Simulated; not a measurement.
## InP: 6 runs along one coordinate

System: InP (P6₃mc, 4 atoms in the cell).
Method: DFT LDA, scalar-relativistic, plane waves, PAW, PAW set soft_1, no spin polarisation.

The 6 runs differ only in the geometry, by a strain of the cell at fixed fractional positions. Against run 4, the strain is εzz = η. The structure derives from a Materials Project entry.

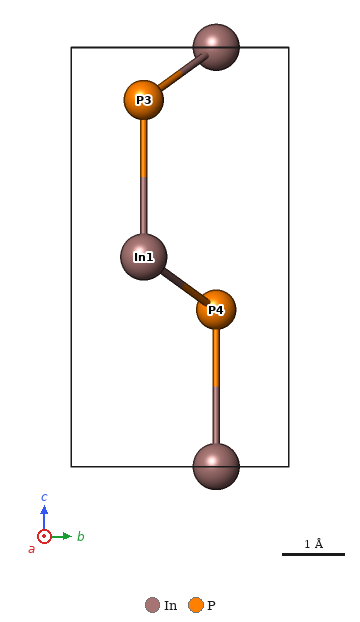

Figure 1. The structure of run 4 (ball-and-stick view of the cell of the calculation, along the a axis; atoms are numbered from 1 in the order of the input).

### Input of run 4
```yaml
crystal:
  lattice:
    - [4.110940155, 0.0, 0.0]
    - [-2.0554700775, 3.5601786077, 0.0]
    - [0.0, 0.0, 6.8669]
  atoms:
    - { symbol: In, position: [0.6666666667, 0.3333333333, 0.5003281231] }
    - { symbol: In, position: [0.3333333333, 0.6666666667, 0.0003281231] }
    - { symbol: P, position: [0.6666666667, 0.3333333333, 0.8746728769] }
    - { symbol: P, position: [0.3333333333, 0.6666666667, 0.3746728769] }
basis:
  ecutwfc: 420
kpoints:
  mp_grid: { grid: [9, 9, 4] }
hamiltonian:
  xc: lda
  pseudopotentials: { kind: paw, paw: { folder: soft_1 } }
scf:
  occupations: { method: gaussian, width: 0.05 }
output:
  forces: true
  stress: true
  eigenvalues: true
```

Command:
```bash
dft run input.yaml --threads 1 --pin off --max-ram 2048MiB --backend cpu --events-out ev --progress --plain --runs-dir out
```

Lattice vectors (Å) and fractional positions of run 4:
```
   4.110940    0.000000    0.000000
  -2.055470    3.560179    0.000000
   0.000000    0.000000    6.866900
In  0.666667  0.333333  0.500328
In  0.333333  0.666667  0.000328
P   0.666667  0.333333  0.874673
P   0.333333  0.666667  0.374673
```

Run 3 differs from it as follows:
```diff
-    - [0.0, 0.0, 6.8669]
+    - [0.0, 0.0, 6.6418]
```

### Results, with one run withheld

```csv
run,strain parameter η (%),"free energy per atom, from the lowest run given (meV)",pressure (GPa),gap on the mesh (eV)
1,−6.5575,35.86,4.50,0.83
2,−4.9178,12.89,2.77,0.89
3,−3.2780,?,?,?
4,0.0000,0.00,−1.11,0.51
5,1.6398,9.81,−2.06,0.38
6,3.2795,24.84,−2.86,0.26
```

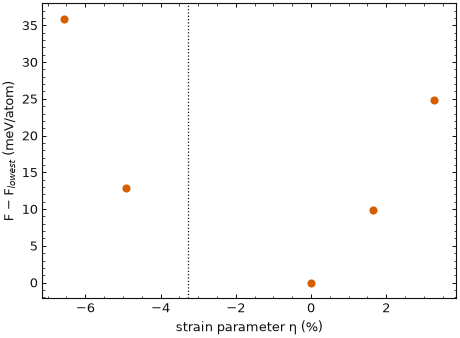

Figure 2. Free energy per atom of the runs given; the dotted line marks run 3.

Fit the runs given and predict run 3.

A cubic polynomial in the coordinate, fitted to the 5 runs given, misses them by at most 0.08 meV per atom. With x = η + 1.3112, it reads F = −3.5679 + 0.97325 x + 1.3601 x² − 0.04908 x³ (meV per atom). At run 3 it gives 0.15 meV per atom, and the run itself gives 0.27. The fit has its minimum at η = −1.6623 %. The gap on the mesh lies between 0.26 eV (run 6) and 0.89 eV (run 2); run 3 has 0.77 eV. These are gaps of this functional on this mesh, which can miss the band edges; they aren't the measured gap.

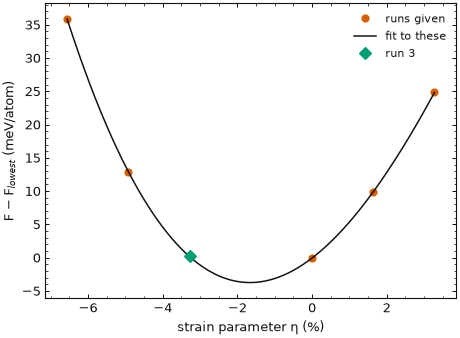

Figure 3. The fit and the withheld run.

### Output, shortened to warnings, some set-up lines, iterations and results (run 3)
```
Warning: [file] the record states the generating functional pbe (its physics header spells it `PBE`), which answers neither for hamiltonian.xc's functional nor for the lda family's — results may be inconsistent (PPs are generated against a specific XC)
Warning: [file] the record states the generating functional pbe (its physics header spells it `PBE`), which answers neither for hamiltonian.xc's functional nor for the lda family's — results may be inconsistent (PPs are generated against a specific XC)
Basis set: ecut = 420 eV, 1883 PW (Γ)
Symmetry: 12 space group operations
k-points: 36 of 324 (time reversal used)
Initial density: superposition of atomic densities (chi_scale 0.1, normalization cell, long waves kept (reshape's long-wave potential 0.00 eV rms))
[...]
SCF iter   1: F=—  HF=-12367.716633 eV  |F-HF|=—  |Δ(HF+E_count)|=         —  Δρ=3.41e-2  dr2=1.66e0  ethr=3.10e-3  ⟨swp⟩=7.6  Hψ=4449  notcnv=0
SCF iter   2: F=—  HF=-12367.251808 eV  |F-HF|=—  |Δ(HF+E_count)|=   4.65e-1  Δρ=1.77e-2  dr2=3.25e-1  ethr=3.10e-3  ⟨swp⟩=2.9  Hψ=1466  notcnv=0
SCF iter   3: F=—  HF=-12367.174189 eV  |F-HF|=—  |Δ(HF+E_count)|=   7.76e-2  Δρ=4.27e-3  dr2=2.18e-2  ethr=9.02e-4  ⟨swp⟩=2.9  Hψ=1190  notcnv=0
SCF iter   4: F=—  HF=-12367.170527 eV  |F-HF|=—  |Δ(HF+E_count)|=   3.66e-3  Δρ=8.72e-4  dr2=1.25e-3  ethr=6.07e-5  ⟨swp⟩=2.8  Hψ=1410  notcnv=0
SCF iter   5: F=—  HF=-12367.170658 eV  |F-HF|=—  |Δ(HF+E_count)|=   1.31e-4  Δρ=3.38e-4  dr2=1.25e-4  ethr=3.47e-6  ⟨swp⟩=2.5  Hψ=1401  notcnv=0
SCF iter   6: F=—  HF=-12367.170704 eV  |F-HF|=—  |Δ(HF+E_count)|=   4.60e-5  Δρ=3.63e-5  dr2=1.21e-6  ethr=3.47e-7  ⟨swp⟩=2.6  Hψ=1445  notcnv=0
SCF iter   7: F=—  HF=-12367.170711 eV  |F-HF|=—  |Δ(HF+E_count)|=   7.00e-6  Δρ=6.19e-6  dr2=5.09e-8  ethr=2.78e-10  ⟨swp⟩=8.9  Hψ=4206  notcnv=0
SCF iter   8: F=-12367.170711 eV  HF=-12367.170711 eV  |F-HF|=2.69e-10  |Δ(HF+E_count)|=   2.71e-8  Δρ=1.12e-6  dr2=1.76e-9  ethr=1.41e-10  ⟨swp⟩=2.0  Hψ=2655  notcnv=0
SCF 1 converged in 8 iterations: F = -12367.170711 eV  dr2 = 1.76e-9
SCF converged after 8 iterations
Free energy (F): -12367.170711 eV
Harris-Foulkes:  -12367.170711 eV  (|F-HF|=2.69e-10)
Internal energy: -12367.170711 eV  (E = F + TS)
E sigma→0 (E₀):  -12367.170711 eV
Fermi energy:    7.648266 eV
--- Per-component energies (eV) ---
  E_band       = -99.761022
  E_kinetic    = 579.712387
  E_local      = -2634.893131  (includes V_loc(G=0)·N_el)
  E_nonlocal   = 728.032270
  E_hartree    = 1053.834144
  E_xc         = -428.829619
  E_vxc        = -304.257905  (∫ρ·V_xc dr)
  E_paw        = -9198.652281  (= ΣΔE_a)
  E_vpaw       = -576.023998  (= ΣTr[D̂ρ^β])
  E_aug_tail   = 0.000167  (compensation charges beyond the density's cutoff)
  E_ewald      = -2467.178420
  E_core_change = 0.803772  (= ΣΔE_core)
  E_smearing   = -0.000000  (= −TS)
  E_closure    = 0.000000  (closes the sum)
  Σ components = -12367.170711   (vs F -12367.170711, Δ=0.00e0)
--- Forces (eV/Å), atoms counted from 1 ---
  atom   1  In     0.00000000     0.00000000    -0.17906436
  atom   2  In    -0.00000000    -0.00000000    -0.17906436
  atom   3  P      0.00000000     0.00000000     0.17906634
  atom   4  P      0.00000000    -0.00000000     0.17906634
  max |Σ_I F_I| component: 3.96e-6 eV/Å
--- Stress (GPa, compression-positive) ---
        0.354077       0.000000       0.000000
        0.000000       0.354077       0.000000
        0.000000       0.000000       3.107837
  P = ⅓ Tr σ = 1.2720 GPa (12.720 kbar)
```

Warnings of the run: the PAW datasets were made with another functional.

Timing: 6 timed runs behind this (LDA single point; inputs of 4 atoms) needed 5.6 to 6.8 s of wall time each (median 6.1 s), on one thread of AMD EPYC 7R43 (Zen 3). The hosts were shared, and the program was a development build.
